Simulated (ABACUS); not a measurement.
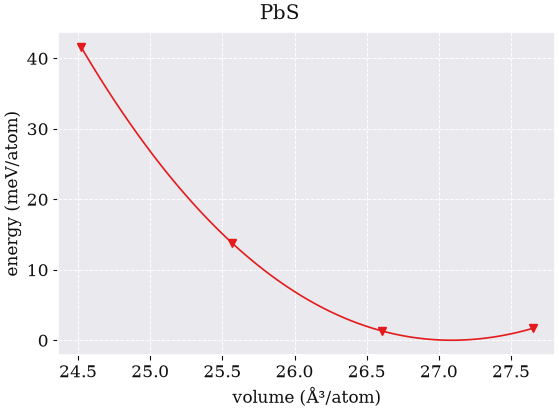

Energy against volume for PbS, space group Fm-3m (No. 225).

A third-order Birch–Murnaghan fit gives V0 = 27.09 Å³/atom, B0 = 47.7 GPa and B′ = 3.2. The energy is 41.62 meV/atom at volume 24.52 Å³/atom and 1.69 meV/atom at 27.65 Å³/atom; the lowest computed point is at volume 26.61 Å³/atom (1.31 meV/atom), and no other minimum shows.

Computed with ABACUS 3.10.1: DFT in plane waves or numerical atomic orbitals with pseudopotentials, spinors without magnetism; energies at scaled volumes of the given cell, shape and fractions fixed, counted from the fit's minimum, third-order Birch-Murnaghan fit. Level: PBE, spin-orbit coupling, no spin polarisation.

```json
{"setting": "k mesh", "value": "5×5×5"}
{"setting": "occupations", "value": "Fermi–Dirac"}
{"setting": "smearing width", "value": "0.05 eV"}
{"setting": "potentials", "value": "PseudoDojo NC FR 0.4 PBE stringent"}
{"setting": "wave cutoff", "value": "1361 eV"}
{"setting": "density cutoff", "value": "5442 eV"}
{"setting": "program settings", "value": "basis DZP"}
```

Cell as given: a = 4.194 Å, b = 4.194 Å, c = 4.194 Å, α = 60.00°, β = 60.00°, γ = 60.00°; 2 atoms.

Limits of the calculation: home made orbitals.

Timing: 5 timed runs behind this (PBE equation of state with spin-orbit coupling; inputs of 2 atoms) took 18 to 79 s of wall time each (median 20 s), on 4 MPI ranks of Intel Xeon Platinum 8488C (Sapphire Rapids). Launch command: `OMP_NUM_THREADS=1 mpirun -np 4 abacus > log`. The hosts were shared, so the times are rough.
